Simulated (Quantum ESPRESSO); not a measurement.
# Bands of PbS along high-symmetry lines

PbS (space group R3̄m, No. 166); a = 4.212 Å and c = 9.878 Å. The plot shows bands taken from an LDA calculation by Quantum ESPRESSO (a plane-wave cutoff of 544 eV and 8 × 8 × 8 k-points). Dots are the computed points. Zero is the Fermi level.

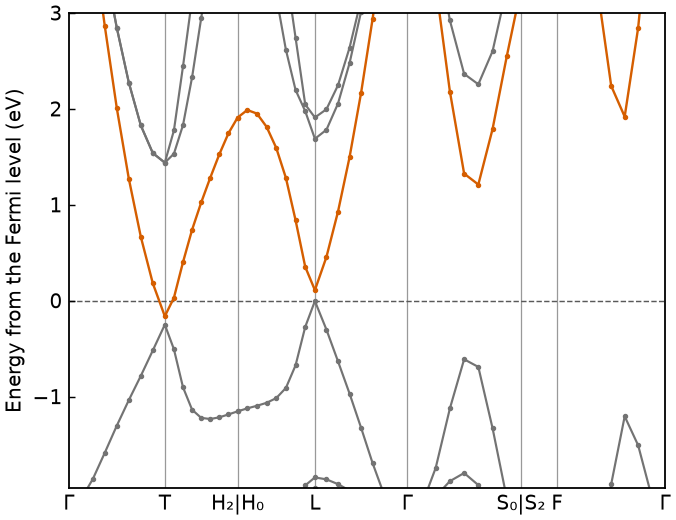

There is no gap: one band passes through the Fermi level on the path. It runs from −0.16 eV at T to 5.06 eV at Γ. Spin–orbit coupling is left out; with Pb in the crystal it would split and shift some of these bands, gaps included. This is not the usual form of PbS, which has the space group Fm3̄m.

Measured cost of this study's runs, whether or not they are used above (Quantum ESPRESSO's pw.x, LDA, PbS, 2 atoms, cutoff 40 Ry), all on 4 MPI ranks of Arm Neoverse V2, shared host:

| run | k-mesh | wall time |
| --- | --- | --- |
| SCF | 8×8×8 | 8.2 s |
| bands at fixed density | – | 9.3 s |

Each time is that of one step. Some steps read the files of earlier runs, which need not all be listed here.

[This study's Quantum ESPRESSO runs used version 7.5.]
